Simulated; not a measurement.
# Excited configurations of Po³⁷⁺

Aim: excitation energies and quantum defects of the outer electron of Po³⁷⁺, by total-energy differences.

Method: Dirac Kohn-Sham, PBE, spin-unpolarised, spherical densities, finite nucleus; open shells are shared between the two j in proportion to 2j + 1. Code: a radial shooting solver on a logarithmic mesh, Libxc functionals.

**1. The system**

```
element            : polonium (Z = 84)
charge             : +37
electrons          : 47
configuration      : [Kr] 4d10 4f1
nuclear rms radius : 5.5628 fm
```

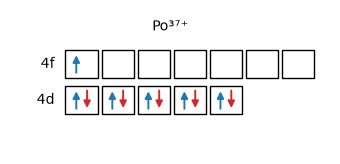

Occupation of the outer shells (arrows by Hund's rule).

In the logs a row gives level, spin channel, occupation and eigenvalue; Etot, Ekin, Encl (electron-nucleus), Eh (Hartree) and Exc are energies, all in hartree; err is the last residual, it the number of iterations.

**2. Ground configuration: [Kr] 4d10 4f1**

The run's settings:

```text
Z 84
configuration [Kr] 4d10 4f1
relativity Dirac
functional pbe,pbe
spin unpolarised
j_filling average
nucleus finite rms 5.5628 fm
c 137.035999084
```

The run is started by

```bash
> python run_ks.py task.json out
```

This one command runs every case of the session in turn.

Log:

```text
1s1/2   1   2.0000       -3474.00412988
2s1/2   1   2.0000        -671.76433448
2p1/2   1   2.0000        -648.10214623
2p3/2   1   4.0000        -557.88726140
3s1/2   1   2.0000        -204.53599252
3p1/2   1   2.0000        -193.87730479
3p3/2   1   4.0000        -173.36724981
3d3/2   1   4.0000        -155.97873038
3d5/2   1   6.0000        -151.64966020
4s1/2   1   2.0000         -84.62679240
4p1/2   1   2.0000         -79.93492088
4p3/2   1   4.0000         -73.90865065
4d3/2   1   4.0000         -66.36047951
4d5/2   1   6.0000         -65.13213790
4f5/2   1   0.4286         -55.91972360
4f7/2   1   0.5714         -55.57142403
Etot -21465.101329106277
Ekin 25319.430266087984
Encl -51829.689616460215
Eh 5390.8937078522085
Exc -345.73568658625265
err 1.4744304601695303e-09
it 14
```

Wall time 0.16 s (1 thread of Arm Neoverse N1, shared host); peak memory 0.24 GiB.

4f7/2 is the highest filled level (-1512.2 eV).

From the orbitals of this run (lengths in bohr):

```csv
level,occupation,energy (eV),<r>,outermost maximum (interpolated),90 % within,nodes
3d5/2,6,-4126.6,0.1559,0.129,0.241,0
4s1/2,2,-2302.8,0.3491,0.339,0.496,3
4p1/2,2,-2175.1,0.3462,0.335,0.498,2
4p3/2,4,-2011.2,0.3729,0.362,0.534,2
4d3/2,4,-1805.8,0.3639,0.347,0.532,1
4d5/2,6,-1772.3,0.3714,0.355,0.542,1
4f5/2,0.428571,-1521.7,0.3443,0.294,0.516,0
4f7/2,0.571429,-1512.2,0.3475,0.297,0.520,0
```

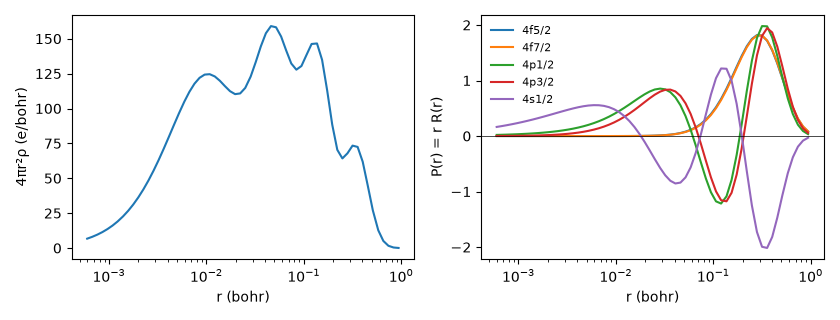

Left: shells in the radial density. Right: radial functions of the outer levels.

**3. The ion: [Kr] 4d10**

Changes since step 2:

```diff
@@ -1,3 +1,3 @@
 Z 84
-configuration [Kr] 4d10 4f1
+configuration [Kr] 4d10
 relativity Dirac
```

Log:

```text
1s1/2   1   2.0000       -3476.80044841
2s1/2   1   2.0000        -674.62676785
2p1/2   1   2.0000        -650.94838765
2p3/2   1   4.0000        -560.74560595
3s1/2   1   2.0000        -207.40001512
3p1/2   1   2.0000        -196.74957572
3p3/2   1   4.0000        -176.21593392
3d3/2   1   4.0000        -158.85674123
3d5/2   1   6.0000        -154.52367544
4s1/2   1   2.0000         -87.00148455
4p1/2   1   2.0000         -82.31589785
4p3/2   1   4.0000         -76.20793297
4d3/2   1   4.0000         -68.68725376
4d5/2   1   6.0000         -67.43666738
Etot -21408.177921861407
Ekin 25264.004208675367
Encl -51596.40809328202
Eh 5266.72299094114
Exc -342.4970281958914
err 1.2961976551000726e-09
it 14
```

Wall time 0.13 s (1 thread of Arm Neoverse N1, shared host); peak memory 0.24 GiB.

Energy against step 2 (ground configuration: [Kr] 4d10 4f1): +1549.0 eV. The top filled level is 4d5/2, -1835.0 eV.

**4. Outer electron in 5s: [Kr] 4d10 5s1**

Changes since step 3:

```diff
@@ -1,3 +1,3 @@
 Z 84
-configuration [Kr] 4d10
+configuration [Kr] 4d10 5s1
 relativity Dirac
```

Log:

```text
1s1/2   1   2.0000       -3474.78473294
2s1/2   1   2.0000        -672.71993636
2p1/2   1   2.0000        -649.02548333
2p3/2   1   4.0000        -558.83722899
3s1/2   1   2.0000        -205.59316849
3p1/2   1   2.0000        -194.93416078
3p3/2   1   4.0000        -174.41507828
3d3/2   1   4.0000        -157.03817618
3d5/2   1   6.0000        -152.70943402
4s1/2   1   2.0000         -85.34908027
4p1/2   1   2.0000         -80.66126250
4p3/2   1   4.0000         -74.57762371
4d3/2   1   4.0000         -67.05014040
4d5/2   1   6.0000         -65.80660739
5s1/2   1   1.0000         -45.71584777
Etot -21454.567702424007
Ekin 25318.259319365177
Encl -51777.94107006599
Eh 5349.296091816026
Exc -344.18204353922056
err 1.8731617891236076e-09
it 14
```

Run time: 0.14 s. Hardware: 1 thread of Arm Neoverse N1, shared host; peak memory 0.24 GiB.

Energy against step 2 (ground configuration: [Kr] 4d10 4f1): +286.635 eV. Highest occupied level: 5s1/2 at -1244.0 eV.

**5. Outer electron in 5p: [Kr] 4d10 5p1**

Changes since step 4:

```diff
@@ -1,3 +1,3 @@
 Z 84
-configuration [Kr] 4d10 5s1
+configuration [Kr] 4d10 5p1
 relativity Dirac
```

Log:

```text
1s1/2   1   2.0000       -3474.83791357
2s1/2   1   2.0000        -672.77194287
2p1/2   1   2.0000        -649.07294223
2p3/2   1   4.0000        -558.88648519
3s1/2   1   2.0000        -205.65211446
3p1/2   1   2.0000        -194.99245960
3p3/2   1   4.0000        -174.47350177
3d3/2   1   4.0000        -157.09686138
3d5/2   1   6.0000        -152.76831232
4s1/2   1   2.0000         -85.40427269
4p1/2   1   2.0000         -80.71624412
4p3/2   1   4.0000         -74.63111562
4d3/2   1   4.0000         -67.10390270
4d5/2   1   6.0000         -65.85996179
5p1/2   1   0.3333         -43.59166027
5p3/2   1   0.6667         -41.24961217
Etot -21450.850953289246
Ekin 25309.81463584625
Encl -51763.28998985232
Eh 5346.696390979252
Exc -344.07199026242824
err 1.93543979033547e-09
it 14
```

Run time: 0.15 s. Hardware: 1 thread of Arm Neoverse N1, shared host; peak memory 0.24 GiB.

Energy against step 2 (ground configuration: [Kr] 4d10 4f1): +387.772 eV. The top filled level is 5p3/2, -1122.5 eV.

**6. Outer electron in 5d: [Kr] 4d10 5d1**

Changes since step 5:

```diff
@@ -1,3 +1,3 @@
 Z 84
-configuration [Kr] 4d10 5p1
+configuration [Kr] 4d10 5d1
 relativity Dirac
```

Log:

```text
1s1/2   1   2.0000       -3474.97231255
2s1/2   1   2.0000        -672.81403291
2p1/2   1   2.0000        -649.12683548
2p3/2   1   4.0000        -558.93038927
3s1/2   1   2.0000        -205.69389107
3p1/2   1   2.0000        -195.03478517
3p3/2   1   4.0000        -174.51600001
3d3/2   1   4.0000        -157.13279102
3d5/2   1   6.0000        -152.80461558
4s1/2   1   2.0000         -85.44805309
4p1/2   1   2.0000         -80.76026584
4p3/2   1   4.0000         -74.67435413
4d3/2   1   4.0000         -67.14590480
4d5/2   1   6.0000         -65.90175079
5d3/2   1   0.4000         -37.82860767
5d5/2   1   0.6000         -37.34028376
Etot -21446.330307716642
Ekin 25302.377908760893
Encl -51749.28789107627
Eh 5344.528167711309
Exc -343.94849311257724
err 2.0541717537420545e-09
it 14
```

Wall time 0.16 s (1 thread of Arm Neoverse N1, shared host); peak memory 0.24 GiB.

E − E(step 2, ground configuration: [Kr] 4d10 4f1) = +510.786 eV. The top filled level is 5d5/2, -1016.1 eV.

**7. Outer electron in 5f: [Kr] 4d10 5f1**

Changes since step 6:

```diff
@@ -1,3 +1,3 @@
 Z 84
-configuration [Kr] 4d10 5d1
+configuration [Kr] 4d10 5f1
 relativity Dirac
```

Log:

```text
1s1/2   1   2.0000       -3475.09490323
2s1/2   1   2.0000        -672.90026226
2p1/2   1   2.0000        -649.22683868
2p3/2   1   4.0000        -559.02043413
3s1/2   1   2.0000        -205.69172416
3p1/2   1   2.0000        -195.03630986
3p3/2   1   4.0000        -174.51392421
3d3/2   1   4.0000        -157.13903930
3d5/2   1   6.0000        -152.80823677
4s1/2   1   2.0000         -85.45023243
4p1/2   1   2.0000         -80.76305223
4p3/2   1   4.0000         -74.67823466
4d3/2   1   4.0000         -67.15044558
4d5/2   1   6.0000         -65.90630834
5f5/2   1   0.4286         -33.35019852
5f7/2   1   0.5714         -33.20744125
Etot -21442.059358871407
Ekin 25297.53193428816
Encl -51739.14488117569
Eh 5343.415348131435
Exc -343.86176011530847
err 1.966861189053506e-09
it 14
```

Run time: 0.16 s. Hardware: 1 thread of Arm Neoverse N1, shared host; peak memory 0.24 GiB.

Energy against step 2 (ground configuration: [Kr] 4d10 4f1): +627.004 eV. 5f7/2 is the highest filled level (-903.62 eV).

**8. Outer electron in 6s: [Kr] 4d10 6s1**

Changes since step 7:

```diff
@@ -1,3 +1,3 @@
 Z 84
-configuration [Kr] 4d10 5f1
+configuration [Kr] 4d10 6s1
 relativity Dirac
```

Log:

```text
1s1/2   1   2.0000       -3475.46478896
2s1/2   1   2.0000        -673.34561674
2p1/2   1   2.0000        -649.65911368
2p3/2   1   4.0000        -559.46365253
3s1/2   1   2.0000        -206.16946369
3p1/2   1   2.0000        -195.51471121
3p3/2   1   4.0000        -174.98836124
3d3/2   1   4.0000        -157.62025003
3d5/2   1   6.0000        -153.28935877
4s1/2   1   2.0000         -85.84419637
4p1/2   1   2.0000         -81.15749217
4p3/2   1   4.0000         -75.06025620
4d3/2   1   4.0000         -67.53631970
4d5/2   1   6.0000         -66.28880159
6s1/2   1   1.0000         -28.99879062
Etot -21437.5412273865
Ekin 25297.31386241496
Encl -51714.65541417911
Eh 5323.21727549254
Exc -343.4169511148881
err 1.053682483275851e-09
it 15
```

Run time: 0.15 s. Hardware: 1 thread of Arm Neoverse N1, shared host; peak memory 0.24 GiB.

E − E(step 2, ground configuration: [Kr] 4d10 4f1) = +749.949 eV. 6s1/2 is the highest filled level (-789.10 eV).

**9. Outer electron in 6p: [Kr] 4d10 6p1**

Changes since step 8:

```diff
@@ -1,3 +1,3 @@
 Z 84
-configuration [Kr] 4d10 6s1
+configuration [Kr] 4d10 6p1
 relativity Dirac
```

Log:

```text
1s1/2   1   2.0000       -3475.49864667
2s1/2   1   2.0000        -673.37975158
2p1/2   1   2.0000        -649.69083492
2p3/2   1   4.0000        -559.49639413
3s1/2   1   2.0000        -206.20792808
3p1/2   1   2.0000        -195.55277943
3p3/2   1   4.0000        -175.02663102
3d3/2   1   4.0000        -157.65849113
3d5/2   1   6.0000        -153.32773690
4s1/2   1   2.0000         -85.88262059
4p1/2   1   2.0000         -81.19578837
4p3/2   1   4.0000         -75.09805412
4d3/2   1   4.0000         -67.57415026
4d5/2   1   6.0000         -66.32648706
6p1/2   1   0.3333         -27.88433668
6p3/2   1   0.6667         -26.70923971
Etot -21435.623090253077
Ekin 25293.067265336835
Encl -51706.793141013615
Eh 5321.481578767391
Exc -343.3787933436886
err 1.9034638757942745e-09
it 15
```

Wall time 0.16 s (1 thread of Arm Neoverse N1, shared host); peak memory 0.24 GiB.

Energy against step 2 (ground configuration: [Kr] 4d10 4f1): +802.144 eV. The top filled level is 6p3/2, -726.80 eV.

**10. Outer electron in 6d: [Kr] 4d10 6d1**

Changes since step 9:

```diff
@@ -1,3 +1,3 @@
 Z 84
-configuration [Kr] 4d10 6p1
+configuration [Kr] 4d10 6d1
 relativity Dirac
```

Log:

```text
1s1/2   1   2.0000       -3475.57403337
2s1/2   1   2.0000        -673.40946729
2p1/2   1   2.0000        -649.72622159
2p3/2   1   4.0000        -559.52692686
3s1/2   1   2.0000        -206.23861653
3p1/2   1   2.0000        -195.58364120
3p3/2   1   4.0000        -175.05773749
3d3/2   1   4.0000        -157.68611282
3d5/2   1   6.0000        -153.35559546
4s1/2   1   2.0000         -85.91605477
4p1/2   1   2.0000         -81.22933128
4p3/2   1   4.0000         -75.13157645
4d3/2   1   4.0000         -67.60698526
4d5/2   1   6.0000         -66.35932548
6d3/2   1   0.4000         -24.89800695
6d5/2   1   0.6000         -24.64485353
Etot -21433.253407955905
Ekin 25289.240544838296
Encl -51699.088742783686
Eh 5319.928523448552
Exc -343.333733459069
err 1.434598260830497e-09
it 15
```

Wall time 0.16 s (1 thread of Arm Neoverse N1, shared host); peak memory 0.24 GiB.

E − E(step 2, ground configuration: [Kr] 4d10 4f1) = +866.626 eV. 6d5/2 is the highest filled level (-670.62 eV).

**11. Outer electron in 6f: [Kr] 4d10 6f1**

Changes since step 10:

```diff
@@ -1,3 +1,3 @@
 Z 84
-configuration [Kr] 4d10 6d1
+configuration [Kr] 4d10 6f1
 relativity Dirac
```

Log:

```text
1s1/2   1   2.0000       -3475.64157213
2s1/2   1   2.0000        -673.45758059
2p1/2   1   2.0000        -649.78157767
2p3/2   1   4.0000        -559.57707865
3s1/2   1   2.0000        -206.24403872
3p1/2   1   2.0000        -195.59066460
3p3/2   1   4.0000        -175.06328464
3d3/2   1   4.0000        -157.69505266
3d5/2   1   6.0000        -153.36330821
4s1/2   1   2.0000         -85.92480536
4p1/2   1   2.0000         -81.23833862
4p3/2   1   4.0000         -75.14144752
4d3/2   1   4.0000         -67.61703041
4d5/2   1   6.0000         -66.36945555
6f5/2   1   0.4286         -22.56378855
6f7/2   1   0.5714         -22.48621592
Etot -21431.021868778265
Ekin 25286.698001422472
Encl -51693.48334050928
Eh 5319.068186648559
Exc -343.3047163400159
err 1.5468829976240757e-09
it 15
```

It took 0.16 s on 1 thread of Arm Neoverse N1, shared host; peak memory 0.24 GiB.

E − E(step 2, ground configuration: [Kr] 4d10 4f1) = +927.349 eV. Highest occupied level: 6f7/2 at -611.88 eV.

**12. Outer electron in 7s: [Kr] 4d10 7s1**

Changes since step 11:

```diff
@@ -1,3 +1,3 @@
 Z 84
-configuration [Kr] 4d10 6f1
+configuration [Kr] 4d10 7s1
 relativity Dirac
```

Log:

```text
1s1/2   1   2.0000       -3475.85106288
2s1/2   1   2.0000        -673.70886213
2p1/2   1   2.0000        -650.02580412
2p3/2   1   4.0000        -559.82724245
3s1/2   1   2.0000        -206.51105342
3p1/2   1   2.0000        -195.85815250
3p3/2   1   4.0000        -175.32866038
3d3/2   1   4.0000        -157.96440407
3d5/2   1   6.0000        -153.63257656
4s1/2   1   2.0000         -86.15360673
4p1/2   1   2.0000         -81.46743540
4p3/2   1   4.0000         -75.36571076
4d3/2   1   4.0000         -67.84331376
4d5/2   1   6.0000         -66.59454461
7s1/2   1   1.0000         -20.07900952
Etot -21428.50865306374
Ekin 25286.635478225042
Encl -51679.65919824508
Eh 5307.626117906055
Exc -343.11105094975926
err 1.6449455351765386e-09
it 15
```

Run time: 0.15 s. Hardware: 1 thread of Arm Neoverse N1, shared host; peak memory 0.24 GiB.

E − E(step 2, ground configuration: [Kr] 4d10 4f1) = +995.737 eV. Highest occupied level: 7s1/2 at -546.38 eV.

**13. Outer electron in 7p: [Kr] 4d10 7p1**

Changes since step 12:

```diff
@@ -1,3 +1,3 @@
 Z 84
-configuration [Kr] 4d10 7s1
+configuration [Kr] 4d10 7p1
 relativity Dirac
```

Log:

```text
1s1/2   1   2.0000       -3475.87279713
2s1/2   1   2.0000        -673.73126465
2p1/2   1   2.0000        -650.04671912
2p3/2   1   4.0000        -559.84882105
3s1/2   1   2.0000        -206.53637430
3p1/2   1   2.0000        -195.88320859
3p3/2   1   4.0000        -175.35389337
3d3/2   1   4.0000        -157.98955822
3d5/2   1   6.0000        -153.65782772
4s1/2   1   2.0000         -86.17952095
4p1/2   1   2.0000         -81.49328467
4p3/2   1   4.0000         -75.39143982
4d3/2   1   4.0000         -67.86910228
4d5/2   1   6.0000         -66.62032024
7p1/2   1   0.3333         -19.42021790
7p3/2   1   0.6667         -18.72849686
Etot -21427.37879393439
Ekin 25284.17047671598
Encl -51674.941056180585
Eh 5306.4753085325265
Exc -343.0835230023067
err 3.475248398697553e-09
it 15
```

Run time: 0.16 s. Hardware: 1 thread of Arm Neoverse N1, shared host; peak memory 0.24 GiB.

E − E(step 2, ground configuration: [Kr] 4d10 4f1) = +1026.5 eV. 7p3/2 is the highest filled level (-509.63 eV).

**14. Outer electron in 7d: [Kr] 4d10 7d1**

Changes since step 13:

```diff
@@ -1,3 +1,3 @@
 Z 84
-configuration [Kr] 4d10 7p1
+configuration [Kr] 4d10 7d1
 relativity Dirac
```

Log:

```text
1s1/2   1   2.0000       -3475.91904400
2s1/2   1   2.0000        -673.75093691
2p1/2   1   2.0000        -650.06961658
2p3/2   1   4.0000        -559.86893577
3s1/2   1   2.0000        -206.55725798
3p1/2   1   2.0000        -195.90413878
3p3/2   1   4.0000        -175.37505429
3d3/2   1   4.0000        -158.00855142
3d5/2   1   6.0000        -153.67698816
4s1/2   1   2.0000         -86.20279204
4p1/2   1   2.0000         -81.51659987
4p3/2   1   4.0000         -75.41480418
4d3/2   1   4.0000         -67.89201661
4d5/2   1   6.0000         -66.64325117
7d3/2   1   0.4000         -17.65492364
7d5/2   1   0.6000         -17.50261461
Etot -21425.970632396013
Ekin 25281.905141616742
Encl -51670.24528286541
Eh 5305.423374836095
Exc -343.05386598343586
err 2.2408642369632743e-09
it 15
```

Run time: 0.16 s. Hardware: 1 thread of Arm Neoverse N1, shared host; peak memory 0.24 GiB.

E − E(step 2, ground configuration: [Kr] 4d10 4f1) = +1064.8 eV. 7d5/2 is the highest filled level (-476.27 eV).

**15. What came out**

```csv
outer orbital,excitation (eV),binding (eV),n*,quantum defect,<r> (bohr)
5s,286.63,1262.3,3.945,1.055,0.6240
5p,387.77,1161.2,4.113,0.887,0.6664
5d,510.79,1038.2,4.350,0.650,0.6851
5f,627.00,921.96,4.616,0.384,0.6883
6s,749.95,799.02,4.959,1.041,0.9789
6p,802.14,746.82,5.129,0.871,1.038
6d,866.63,682.34,5.366,0.634,1.074
6f,927.35,621.62,5.622,0.378,1.097
7s,995.74,553.23,5.959,1.041,1.409
7p,1026.5,522.48,6.132,0.868,1.484
7d,1064.8,484.16,6.370,0.630,1.538
```

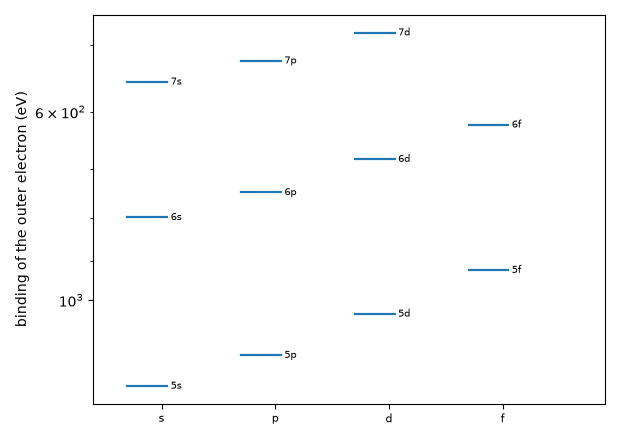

Term scheme by angular momentum, binding on a logarithmic scale.

**Reading.** Binding is E(ion) − E, and n* = 38/√(2·binding) in atomic units. The Δ-SCF energy to the ion that was run is 1549.0 eV (NIST's first ionisation energy, to the ion's ground state: 1570 eV, theoretical). Mean quantum defects: s 1.05, p 0.88, d 0.64, f 0.38. Self-interaction in the functional shifts them, so they are the method's values and not measured ones. Spin polarisation and multiplet splitting are left out, so open shells lie too high by an amount that depends on their filling. Sharing an open shell by 2j + 1 raises it above the true ground level by a part of the spin-orbit splitting, which enters the differences from NIST.
